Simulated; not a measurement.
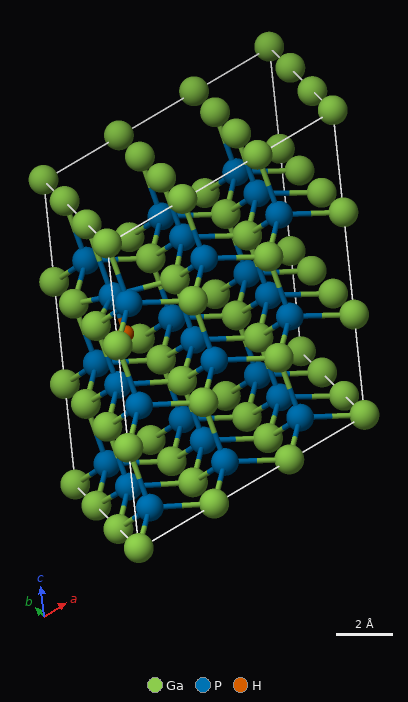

The input geometry (ball-and-stick view of the cell of the calculation, seen slightly off an axis).

## Ga₂₇P₂₇H (charge +1): single-point calculation (part 1 of 2)

System: Ga₂₇P₂₇H (defect cell, 55 atoms in the cell, total charge +1).
Method: DFT PBE, scalar-relativistic, plane waves, PAW, spin-polarised.

The structure derives from an entry of the Crystallography Open Database.

### Input file
```yaml
crystal:
  lattice:
    - [0.0, 8.17575, 8.17575]
    - [8.17575, 0.0, 8.17575]
    - [8.17575, 8.17575, 0.0]
  atoms:
    - { symbol: Ga, position: [-0.0009046767, -0.0026206016, 0.0036783803] }
    - { symbol: Ga, position: [0.0002903669, 0.0012482311, 0.3314759051] }
    - { symbol: Ga, position: [-0.0004651567, -0.0012248659, 0.6679788801] }
    - { symbol: Ga, position: [0.0022667254, 0.3340416855, -0.0052838818], spin: 0.11 }
    - { symbol: Ga, position: [0.0002154126, 0.3321287173, 0.3315399885] }
    - { symbol: Ga, position: [-0.0046538407, 0.3272601252, 0.665652716], spin: 0.2 }
    - { symbol: Ga, position: [-0.0008737753, 0.6649640261, 0.0036331054] }
    - { symbol: Ga, position: [-0.0005048418, 0.6639962881, 0.3376182576] }
    - { symbol: Ga, position: [-0.0044632109, 0.6767907126, 0.665445472] }
    - { symbol: Ga, position: [0.3331533641, -0.0026121914, 0.0036709765] }
    - { symbol: Ga, position: [0.3324373867, -0.0018747672, 0.3365409374] }
    - { symbol: Ga, position: [0.333007363, -0.0020908153, 0.6693938747] }
    - { symbol: Ga, position: [0.3330693613, 0.3310232796, 0.0037322594] }
    - { symbol: Ga, position: [0.3320767182, 0.3314310149, 0.3377203944] }
    - { symbol: Ga, position: [0.3450114981, 0.3272774166, 0.6656537949], spin: 0.2 }
    - { symbol: Ga, position: [0.3325256191, 0.6644683636, 0.0037887873] }
    - { symbol: Ga, position: [0.3321922637, 0.6639946459, 0.3376129892] }
    - { symbol: Ga, position: [0.3330417494, 0.6649514862, 0.6693811089] }
    - { symbol: Ga, position: [0.6662399331, -0.0018415557, 0.0026731123] }
    - { symbol: Ga, position: [0.6662035459, -0.001873241, 0.3365416836] }
    - { symbol: Ga, position: [0.6670230345, -0.0012239348, 0.6679780392] }
    - { symbol: Ga, position: [0.6654669612, 0.3310229241, 0.0037385655] }
    - { symbol: Ga, position: [0.6694122739, 0.3321346812, 0.3315350783] }
    - { symbol: Ga, position: [0.6669301548, 0.3314267763, 0.6680192506] }
    - { symbol: Ga, position: [0.6655792026, 0.6649669573, 0.0036334841] }
    - { symbol: Ga, position: [0.6662106875, 0.6643697175, 0.3365106961] }
    - { symbol: Ga, position: [0.6659373034, 0.66495029, 0.6693806889] }
    - { symbol: P, position: [0.0834911612, 0.0849391543, 0.0813851104] }
    - { symbol: P, position: [0.0826345742, 0.0825819417, 0.4173457678] }
    - { symbol: P, position: [0.0827169637, 0.0790415706, 0.753879925] }
    - { symbol: P, position: [0.0834135615, 0.4153028832, 0.0814272981] }
    - { symbol: P, position: [0.0826737989, 0.4145734234, 0.4159686295] }
    - { symbol: P, position: [0.1021666392, 0.433937784, 0.6949770975], spin: 0.2 }
    - { symbol: P, position: [0.0826095864, 0.7474691803, 0.0875619222] }
    - { symbol: P, position: [0.082777209, 0.7519614446, 0.4157880803] }
    - { symbol: P, position: [0.0827524356, 0.7494300104, 0.7538265883] }
    - { symbol: P, position: [0.4163652835, 0.081187165, 0.0864996837] }
    - { symbol: P, position: [0.4160878278, 0.0812868316, 0.4198498913] }
    - { symbol: P, position: [0.4176733937, 0.0790526704, 0.7538720447] }
    - { symbol: P, position: [0.4155443642, 0.414548942, 0.087651225] }
    - { symbol: P, position: [0.4200869709, 0.4145690344, 0.4159744896] }
    - { symbol: P, position: [0.4175807064, 0.4146546322, 0.7539279274] }
    - { symbol: P, position: [0.4156625677, 0.747480787, 0.0875552352] }
    - { symbol: P, position: [0.4161031156, 0.7480125289, 0.4198266523] }
    - { symbol: P, position: [0.4159087661, 0.7478877377, 0.7536096734] }
    - { symbol: P, position: [0.7492553423, 0.081187222, 0.0865023222] }
    - { symbol: P, position: [0.7507408381, 0.0825881631, 0.4173451612] }
    - { symbol: P, position: [0.7497103178, 0.0815946881, 0.752297379] }
    - { symbol: P, position: [0.7531562749, 0.4153061945, 0.0814219175] }
    - { symbol: P, position: [0.750675915, 0.4145613598, 0.4173847177] }
    - { symbol: P, position: [0.7471344272, 0.4146558165, 0.7539365431] }
    - { symbol: P, position: [0.7492859711, 0.74827507, 0.0864578635] }
    - { symbol: P, position: [0.7493554705, 0.7480160049, 0.4198269098] }
    - { symbol: P, position: [0.7472995181, 0.749427162, 0.7538294804] }
    - { symbol: H, position: [0.1546860733, 0.486259728, 0.5376352791], spin: 0.2 }
magnetization:
  spin_polarized: true
total_charge: 1
basis:
  ecutwfc: 420
  fft_grid_basis: typed
kpoints:
  mp_grid: { grid: [1, 1, 1] }
hamiltonian:
  xc: pbe
  pseudopotentials: { kind: paw }
scf:
  occupations: { method: gaussian, width: 0.05 }
output:
  forces: true
  stress: false
  eigenvalues: true
  bader: true
  write_density: true
  volumetric_format: npy
  populations: true
```

Command:
```bash
dft run input.yaml --threads 8 --pin off --max-ram 16384MiB --backend cpu --events-out ev --progress --plain --runs-dir out
```

### Log
```
Engine: dft, aarch64-unknown-linux-gnu
Pseudopotentials: kind: paw
Pseudopotential: Ga, paw, valence charge 13, recommended cutoff 420 eV (normal), Ga.paw
Pseudopotential: P, paw, valence charge 5, recommended cutoff 420 eV (normal), P.paw
Pseudopotential: H, paw, valence charge 1, recommended cutoff 420 eV (normal), H.paw
Functional definition: PBE
  parameter kappa = 0.804
  parameter beta = 0.06672455060314922
  exchange = pbe_x(kappa = kappa, mu = beta*pi^2/3)
  correlation = pbe_c(beta = beta)
Crystal: 55 atoms, lattice volume = 1092.981 Å³
Basis set: ecut = 420 eV, 21331 PW (Γ), exchange–correlation on 160×160×160 points (8 copies of the dense FFT grid, shifted against one another)
Bands: 299, of which v1, the nominal top of the filled ones, is band 243 counted from 1 (242 counted from 0)
Symmetry: 1 space group operations
Space group: P1 (ITA 1), of the structure as read, at distance tolerance 1.0e-4 Å
Magnetic group: BNS 1.1 (UNI 1), of the structure as read, at distance tolerance 1.0e-4 Å
k-points: 1
Non-local potential: Ga, projectors of the file, l = 0: 2, l = 1: 2, l = 2: 3, l = 3: 1
Non-local potential: P, projectors of the file, l = 0: 2, l = 1: 2, l = 2: 2
Non-local potential: H, projectors of the file, l = 0: 2, l = 1: 1
PAW form: soft (Blöchl's): semilocal exchange-correlation on the pseudo side does not see the compensation charge
PAW one-centre angular grid: Ga, 590 points (default); XC on 64 Gauss nodes
PAW one-centre angular grid: P, 110 points (default); XC on 64 Gauss nodes
PAW one-centre angular grid: H, 110 points (default); XC on 64 Gauss nodes
Initial density: superposition of atomic densities (chi_scale 0.1, normalization cell)
Starting moments: Σ|m| = 0.91 μB on 5 of 55 sites
Initial wavefunctions: pseudopotential atomic-orbital guess
Functional: x = pbe(κ = 0.804, μ = 0.2195149727645171), c = pbe(β = 0.06672455060314922)
SCF iter   1: F=—  HF=-122585.162034 eV  |F-HF|=—  |Δ(HF+E_count)|=         —  Δρ=2.66e-2 (↑2.58e-2 ↓2.66e-2)  dr2=3.34e1  dr2_m=2.07e-1  M=0.000 μB ∫|m|=0.122 μB  β_m=0.30  ethr=3.10e-3  ⟨swp⟩=7.0  Hψ=2444  notcnv=0
preconditioner: auto → Resta (q_TF=auto, 2.384 Å⁻¹)  ε∞=4.4  [insulator: Δε(μ)=1.028 eV  Ē_g=13.363 eV  σ=0.050 eV  W_gap=1.00  n_scr=258 (ndim 8)  ℏωp=24.8 eV  f_vac=0.000  D(μ)=0.00/eV (n_scr^D=0)  ε∞_Penn≈4.4]
spin=Collinear: Resta preconditioning applied to the charge; magnetization (m = ρ↑ − ρ↓) channel mixes plain (no charge-response kernel on spin).
SCF iter   2: F=—  HF=-122579.863364 eV  |F-HF|=—  |Δ(HF+E_count)|=    5.30e0  Δρ=1.93e-2 (↑1.87e-2 ↓1.93e-2)  dr2=1.58e1  dr2_m=1.04e-1  M=0.000 μB ∫|m|=0.106 μB  β_m=0.30  ethr=3.10e-3  ⟨swp⟩=3.0  Hψ=700  notcnv=0  defer=102
SCF iter   3: F=—  HF=-122576.459213 eV  |F-HF|=—  |Δ(HF+E_count)|=    3.40e0  Δρ=5.80e-3 (↑5.43e-3 ↓5.80e-3)  dr2=1.53e0  dr2_m=5.17e-2  M=0.000 μB ∫|m|=0.124 μB  β_m=0.30  ethr=3.10e-3  ⟨swp⟩=4.0  Hψ=1420  notcnv=0  defer=102
SCF iter   4: F=—  HF=-122576.398330 eV  |F-HF|=—  |Δ(HF+E_count)|=   6.09e-2  Δρ=2.86e-3 (↑2.86e-3 ↓2.56e-3)  dr2=3.10e-1  dr2_m=2.64e-2  M=0.000 μB ∫|m|=0.081 μB  β_m=0.30  ethr=3.15e-4  ⟨swp⟩=5.0  Hψ=1012  notcnv=0  defer=102
SCF iter   5: F=—  HF=-122576.444413 eV  |F-HF|=—  |Δ(HF+E_count)|=   4.61e-2  Δρ=1.90e-3 (↑1.90e-3 ↓1.58e-3)  dr2=1.06e-1  dr2_m=1.33e-2  M=0.000 μB ∫|m|=0.068 μB  β_m=0.30  ethr=6.38e-5  ⟨swp⟩=4.0  Hψ=716  notcnv=0  defer=98
SCF iter   6: F=—  HF=-122576.493705 eV  |F-HF|=—  |Δ(HF+E_count)|=   4.93e-2  Δρ=1.07e-3 (↑1.07e-3 ↓1.04e-3)  dr2=1.74e-2  dr2_m=6.78e-3  M=0.000 μB ∫|m|=0.057 μB  β_m=0.30  ethr=2.19e-5  ⟨swp⟩=2.0  Hψ=1000  notcnv=0  defer=98
SCF iter   7: F=—  HF=-122576.511023 eV  |F-HF|=—  |Δ(HF+E_count)|=   1.73e-2  Δρ=6.74e-4 (↑6.13e-4 ↓6.74e-4)  dr2=1.20e-2  dr2_m=3.44e-3  M=0.000 μB ∫|m|=0.050 μB  β_m=0.30  ethr=3.58e-6  ⟨swp⟩=4.0  Hψ=1008  notcnv=0  defer=98
Mixer restart at iter 7: flushing history
spin-set hold released at iteration 7 (site moments contracting): the magnetisation degrees of freedom join the quasi-Newton model from the next iteration; the mixer history was flushed
SCF iter   8: F=—  HF=-122576.510505 eV  |F-HF|=—  |Δ(HF+E_count)|=   5.18e-4  Δρ=4.50e-4 (↑4.37e-4 ↓4.50e-4)  dr2=1.96e-3  dr2_m=1.77e-3  M=0.000 μB ∫|m|=0.041 μB  β_m=0.50  ethr=2.47e-6  ⟨swp⟩=2.0  Hψ=608  notcnv=0  defer=98
SCF iter   9: F=—  HF=-122576.511940 eV  |F-HF|=—  |Δ(HF+E_count)|=   1.43e-3  Δρ=1.54e-4 (↑1.42e-4 ↓1.54e-4)  dr2=1.98e-4  dr2_m=1.90e-4  M=0.000 μB ∫|m|=0.024 μB  β_m=0.62  ethr=4.03e-7  ⟨swp⟩=2.5  Hψ=985  notcnv=0  defer=98
SCF iter  10: F=—  HF=-122576.512488 eV  |F-HF|=—  |Δ(HF+E_count)|=   5.48e-4  Δρ=3.59e-5 (↑3.59e-5 ↓3.52e-5)  dr2=3.38e-5  dr2_m=6.55e-6  M=0.000 μB ∫|m|=0.011 μB  β_m=0.66  ethr=4.08e-8  ⟨swp⟩=3.0  Hψ=1068  notcnv=0  defer=98
SCF iter  11: F=—  HF=-122576.513106 eV  |F-HF|=—  |Δ(HF+E_count)|=   6.18e-4  Δρ=2.10e-5 (↑2.10e-5 ↓1.75e-5)  dr2=1.05e-5  dr2_m=2.11e-6  M=0.000 μB ∫|m|=0.007 μB  β_m=0.76  ethr=6.96e-9  ⟨swp⟩=2.0  Hψ=1082  notcnv=0  defer=98
SCF iter  12: F=—  HF=-122576.513134 eV  |F-HF|=—  |Δ(HF+E_count)|=   2.87e-5  Δρ=4.24e-6 (↑3.68e-6 ↓4.24e-6)  dr2=4.96e-7  dr2_m=7.09e-8  M=0.000 μB ∫|m|=0.002 μB  β_m=0.73  ethr=2.16e-9  ⟨swp⟩=3.0  Hψ=1068  notcnv=0  defer=98
SCF iter  13: F=—  HF=-122576.513135 eV  |F-HF|=—  |Δ(HF+E_count)|=   5.34e-7  Δρ=1.84e-6 (↑1.63e-6 ↓1.84e-6)  dr2=7.35e-8  dr2_m=1.72e-8  M=0.000 μB ∫|m|=0.001 μB  β_m=0.67  ethr=2.06e-11  ⟨swp⟩=15.0  Hψ=3303  notcnv=0
SCF iter  14: F=—  HF=-122576.513135 eV  |F-HF|=—  |Δ(HF+E_count)|=   6.96e-9  Δρ=8.48e-7 (↑8.33e-7 ↓8.48e-7)  dr2=3.86e-9  dr2_m=6.39e-9  M=0.000 μB ∫|m|=0.000 μB  β_m=0.78  ethr=1.51e-11  ⟨swp⟩=4.0  Hψ=2059  notcnv=0
SCF iter  15: F=—  HF=-122576.513135 eV  |F-HF|=—  |Δ(HF+E_count)|=   2.36e-8  Δρ=2.88e-7 (↑2.85e-7 ↓2.88e-7)  dr2=7.62e-10  dr2_m=7.33e-10  M=0.000 μB ∫|m|=0.000 μB  β_m=0.89  ethr=1.00e-12  ⟨swp⟩=4.0  Hψ=1580  notcnv=0
SCF iter  16: F=-122576.513135 eV  HF=-122576.513135 eV  |F-HF|=1.46e-10  |Δ(HF+E_count)|=   3.87e-9  Δρ=7.44e-8 (↑7.44e-8 ↓7.22e-8)  dr2=9.25e-11  dr2_m=4.35e-11  M=0.000 μB ∫|m|=0.000 μB  ethr=1.00e-12  ⟨swp⟩=3.0  Hψ=1250  notcnv=0
SCF 1 converged in 16 iterations: F = -122576.513135 eV  dr2 = 9.25e-11
  greatest PAW one-centre occupation: 0.994 electrons in one spin orbital (limit 2), on the Ga atom at site 3 (counted from 0), in its partial waves of l = 2
```

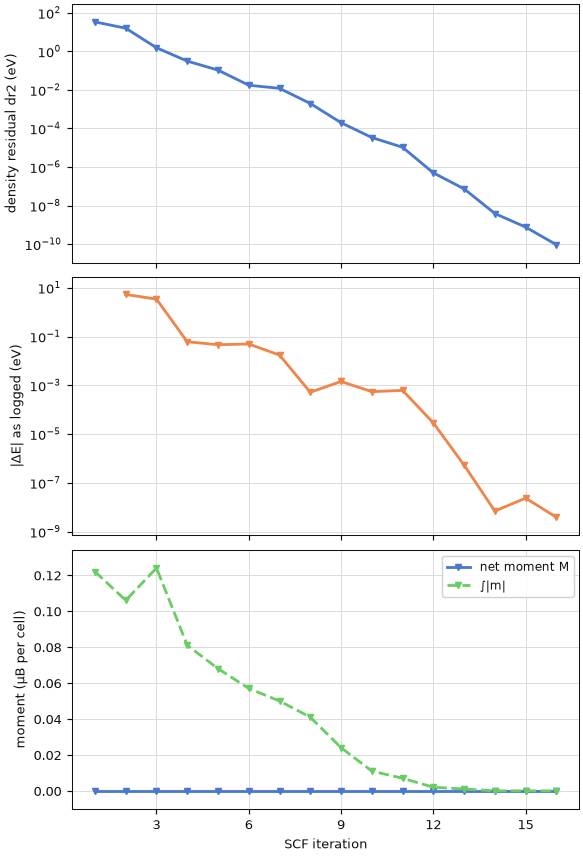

Convergence of the self-consistent field: density residual dr2, size of the energy change and magnetic moment against the SCF iteration. The residual falls at every step. The net moment stays at 0.0 μB per cell, and ∫|m| falls to zero.

```
WARN: the starting moments were not kept: the SCF closed with an absolute magnetisation of 4.3e-5 μB, where they sum to 0.91 μB in size (5 sites). That is at most 0.1 of that sum. Measured as dr2_m measures the in/out step, that magnetisation stands 3.8e-11 eV from none, at or under the dr2_threshold of 1.0e-7 eV: it is no larger than a step whose dr2_m would equal this threshold. The system may hold no moment; this SCF shows only that its start led to no more than that. To try another start: raise the starting moments (crystal.atoms[].spin, magnetization.per_species, magnetization.initial_magnetization, or on a non-collinear deck that types none of these the spinor_matrix: blocks that start its atoms; where the total moment is fixed, keep their sum and leave initial_magnetization as it is; typed ones take the place of any that the run laid by itself, positive ones on a crystal's lanthanoids without a Hubbard term where scf.initial_density.shell_occupations: [] is typed) or, if the notice of its spin-set hold's release reads "site moments contracting" or "site moments show no strong build", lengthen the hold (scf.mixing.spin_hold: { on: { confirm: 4 } }). Each may lead to a state that holds a moment. A second SCF, from the converged charge density, with the starting moments and any scf.initial_density.shell_occupations laid on it anew, would have followed, and was not run: the deck does not ask for one (magnetization.retry_lost_moments is false, the default). To let it run, set magnetization.retry_lost_moments: true and run the deck again, where that key's refused combinations let it; where memory then withholds it, that run's warning says so.
SCF converged after 16 iterations
Magnetization: 0.0000 μB (243.0000 up, 243.0000 down)
Absolute magnetization: 0.0000 μB (∫|ρ↑−ρ↓|, with the PAW one-centre terms)
Spin contamination: 0.0000 ħ² per cell (⟨S²⟩ above its minimum at these occupations)
Per-site moments (μB) at R_I (Å): [(3.198498885365223e-8, 0.9725370007360342), (1.3619106769083166e-7, 0.9707915815764561), (1.4242189570747484e-8, 0.9710966249078873), (2.5095675680596626e-6, 0.970177218165787), (1.3512344095436165e-7, 0.9709688728816361), (5.13029475882527e-8, 0.9675130277002927), (3.454150111963508e-8, 0.9725263953456702), (3.965535629370782e-8, 0.9715668015079959), (9.487421708827315e-8, 0.9675916292924808), (3.214179908283219e-8, 0.972535638372918), (2.8093400993057262e-8, 0.9728413022071468), (4.001355851348261e-8, 0.9717804969432297), (3.1273351575526423e-8, 0.9725170852058509), (3.800879109906934e-8, 0.971507297240717), (5.1193328980259794e-8, 0.9675411680803944), (9.357469202960015e-8, 0.9732300826001752), (3.9741182754701886e-8, 0.9715588835297084), (4.224584840615367e-8, 0.971821480037292), (1.7837345420012722e-8, 0.9730655067424034), (2.8010666678453867e-8, 0.9728388606673498), (1.4892711320562445e-8, 0.9711115763744962), (3.142248039799068e-8, 0.9725188432109474), (1.351481883560154e-7, 0.9709441327208872), (1.3153633144015748e-8, 0.9711176986189967), (3.488015593677925e-8, 0.9725252509548573), (2.923721740142986e-8, 0.9728600057514368), (4.1976998541794035e-8, 0.9718187841253003), (-4.2401646305816733e-7, 0.970177218165787), (-5.46549626459198e-7, 0.9718549703187886), (-4.0666467690262693e-7, 0.9675239883609349), (-4.3551365790221534e-7, 0.9702445661821029), (-1.9408544371768956e-7, 0.9709688728816361), (-1.2883560211081118e-8, 0.6127244990398499), (-5.738947522517782e-7, 0.9732122409837485), (-2.2023398893542223e-7, 0.9707915815764561), (-4.401845981455211e-7, 0.9675916292924808), (-2.914997369998748e-7, 0.9729207393575866), (-2.6836570078608774e-7, 0.9717804969432297), (-4.064616786708066e-7, 0.9675411680803944), (-5.741482748502808e-7, 0.9732449092536137), (-1.9339210498945555e-7, 0.9709441327208872), (-4.0552478940376573e-7, 0.9675412874115047), (-5.730663385607209e-7, 0.9731998260134156), (-2.680398878083665e-7, 0.971821480037292), (-3.5524462781053784e-7, 0.9736462214181306), (-2.9187087651247196e-7, 0.9729192450017897), (-5.47635725518172e-7, 0.9718540551886109), (-3.503618411275935e-7, 0.9728822544793002), (-4.3450135151049057e-7, 0.9702102927540422), (-5.494801336467851e-7, 0.9718290363141501), (-4.0524992719386547e-7, 0.9675130277002927), (-2.9039569937491983e-7, 0.9729323166633708), (-2.6767497781761636e-7, 0.9718187841253003), (-4.405699829866485e-7, 0.9675969298220592), (1.1633127510103492e-6, 0.6127244990398499)]
Free energy (F): -122576.513135 eV
Harris-Foulkes:  -122576.513135 eV  (|F-HF|=1.46e-10)
Internal energy: -122576.513135 eV  (E = F + TS)
E sigma→0 (E₀):  -122576.513135 eV
Fermi energy:    7.432326 eV
```

The run behind this (55 atoms in its input) took 1.7 min (wall time) on 8 threads of Arm Neoverse V2, with a peak memory of 2.1 GiB. The host was shared with other jobs. The program was a development build.
